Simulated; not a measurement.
**Geometry relaxation of HBr**

- system: HBr
- method: RKS PBE0-D4/def2-TZVP

Figures and captions count atoms from 1; the log counts them from 0 in places.

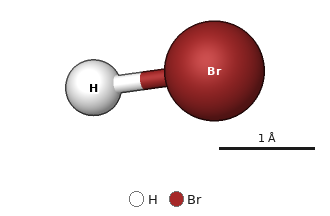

Figure 1. The starting structure (ball-and-stick view, seen at a tilt).

**Input file**
```yaml
crystal:
  periodic: [false, false, false]
  atoms:
    - {symbol: H, position_ang: [1.932805, 0.494492, 1.656779]}
    - {symbol: Br, position_ang: [0.829901, -0.380817, 1.872338]}
basis:
  gaussian: {orbitals: def2-TZVP}
hamiltonian: {xc: pbe0, dispersion: d4}
relax: {f_tol: 0.005, max_steps: 200}
```

Hardware: 8 threads of Arm Neoverse V1, 23 GiB of memory available, shared host.

Launch command:
```bash
dft run in.yaml --threads 8 --pin off --events-out ev --progress --plain --max-ram 19148MiB
```

**Output**
```
Functional definition: PBE0
  name "PBE0"
  cite "Adamo & Barone, J. Chem. Phys. 110, 6158 (1999) doi:10.1063/1.478522"
  cite "Perdew, Burke & Ernzerhof, Phys. Rev. Lett. 77, 3865 (1996) doi:10.1103/PhysRevLett.77.3865"
  parent pbe
  parameter a = 0.25
  parameter kappa = 0.804
  parameter beta = 0.06672455060314922
  exchange = (1 - a)*pbe_x(kappa = kappa, mu = beta*pi^2/3) + a*exact_x
  correlation = pbe_c(beta = beta)
457 factors; their error is unknown
mean field evaluation 1: about -70054.0299 eV, gradient 6.5e0 eV
mean field evaluation 2: about -70054.0958 eV, gradient 3.6e0 eV
mean field evaluation 4: about -70054.1318 eV, gradient 7.0e-2 eV
mean field evaluation 8: about -70054.5726 eV, gradient 7.0e-3 eV
mean field -70054.57258490 eV, -2574.4580578003 hartree, gradient 2.1e-5 eV, S^2 0.000000; 0 other end points of the search recorded, 0 dependent functions left out
the calculation of the forces begins
reference -70054.57260218 eV, -2574.4580584353 hartree; 18, 18 occupied and 36, 36 virtual orbitals, 457 factors
relax step   1: F+E_penalty+E_count = -70054.57810551 eV  Δ(F+E_penalty+E_count) = +0.000e0 eV  max|allowed force component| = 7.772e-2 eV/Å  Δτ_max = 0.0000 Å  (23 SCF iters, accepted)
these checks for a lower state are left out or cut short: starts, cluster_reference, orbital_swaps, neighbouring_geometries, increment
457 factors; their error is unknown
mean field evaluation 16: about -70054.1322 eV, gradient 1.4e-4 eV
mean field -70054.57277571 eV, -2574.4580648124 hartree, gradient 9.2e-6 eV, S^2 0.000000; 0 other end points of the search recorded, 0 dependent functions left out
the calculation of the forces begins
reference -70054.57279299 eV, -2574.4580654474 hartree; 18, 18 occupied and 36, 36 virtual orbitals, 457 factors
relax step   2: F+E_penalty+E_count = -70054.57829526 eV  Δ(F+E_penalty+E_count) = -1.897e-4 eV  max|allowed force component| = 1.392e-2 eV/Å  Δτ_max = 0.0016 Å  (29 SCF iters, accepted)
these checks for a lower state are left out or cut short: starts, cluster_reference, orbital_swaps, neighbouring_geometries, increment
457 factors; their error is unknown
mean field -70054.57278216 eV, -2574.4580650494 hartree, gradient 9.1e-6 eV, S^2 0.000000; 0 other end points of the search recorded, 0 dependent functions left out
the calculation of the forces begins
reference -70054.57279944 eV, -2574.4580656843 hartree; 18, 18 occupied and 36, 36 virtual orbitals, 457 factors
relax step   3: F+E_penalty+E_count = -70054.57830148 eV  Δ(F+E_penalty+E_count) = -6.219e-6 eV  max|allowed force component| = 4.694e-5 eV/Å  Δτ_max = 0.0003 Å  (29 SCF iters, accepted)
457 factors; their error is unknown
mean field evaluation 32: about -70054.1322 eV, gradient 1.2e-4 eV
```

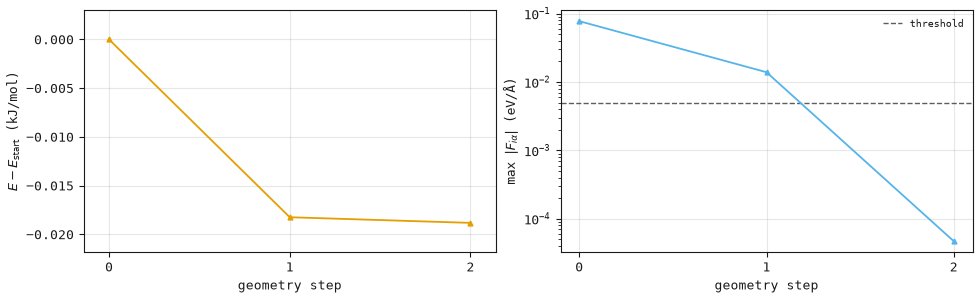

Figure 2. Progress of the relaxation, step by step (the first geometry is step 0 here and step 1 in the log). No atom moves by more than 0.005 Å after the best rigid fit. The energy falls by 0.02 kJ/mol in 2 geometry steps. Largest force component: 0.078 eV/Å at the start, under 0.0001 eV/Å at the end.

```
mean field -70054.57278216 eV, -2574.4580650494 hartree, gradient 9.1e-6 eV, S^2 0.000000; 1 other end points of the search recorded, 0 dependent functions left out
the calculation of the forces begins
reference -70054.57279944 eV, -2574.4580656843 hartree; 18, 18 occupied and 36, 36 virtual orbitals, 457 factors
Total energy: -70054.57831875 eV, -2574.4582685156 hartree
Atom 0 at     1.931297     0.493296     1.657074 Å, force     0.000047     0.000037    -0.000009 eV/Å
Atom 1 at     0.831409    -0.379621     1.872043 Å, force    -0.000047    -0.000037     0.000009 eV/Å
Dipole moment:     0.153568     0.121878    -0.030014 e Å
```

**Trajectory as extended XYZ (Å, eV, eV/Å), 3 frames, from step=1 to step=3**
```
2
Properties=species:S:1:pos:R:3:forces:R:3 step=1 energy=-70054.57811
H     1.9328    0.4945    1.6568   -0.0777  -0.0617   0.0152
Br    0.8299   -0.3808    1.8723    0.0777   0.0617  -0.0152
2
Properties=species:S:1:pos:R:3:forces:R:3 step=2 energy=-70054.57829
H     1.9316    0.4935    1.6570   -0.0139  -0.0110   0.0027
Br    0.8311   -0.3798    1.8721    0.0139   0.0110  -0.0027
2
Properties=species:S:1:pos:R:3:forces:R:3 step=3 energy=-70054.57830
H     1.9313    0.4933    1.6571    0.0000   0.0000   0.0000
Br    0.8314   -0.3796    1.8720    0.0000   0.0000   0.0000
```

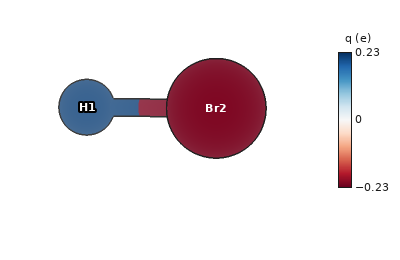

Figure 3. Mulliken charges, as the colour of each atom (ball-and-stick view, seen at a tilt; atoms are numbered from 1 in the order of the input; Mulliken charges depend strongly on the basis). By element: H +0.22 and Br −0.22 e.

**Summary**

| quantity | value |
| --- | --- |
| outcome | converged |
| total energy | −70054.5783 eV |
| mean-field energy | −70054.5728 eV |
| dispersion energy | −0.0055 eV |
| SCF solution under orbital rotations | stable |
| largest force (length of the vector) at the end | under 0.001 eV/Å |
| dipole moment | 0.95 D |
| wall time | 0.65 s (CPU time 3.1 s) |
| peak memory | 0.47 GiB |
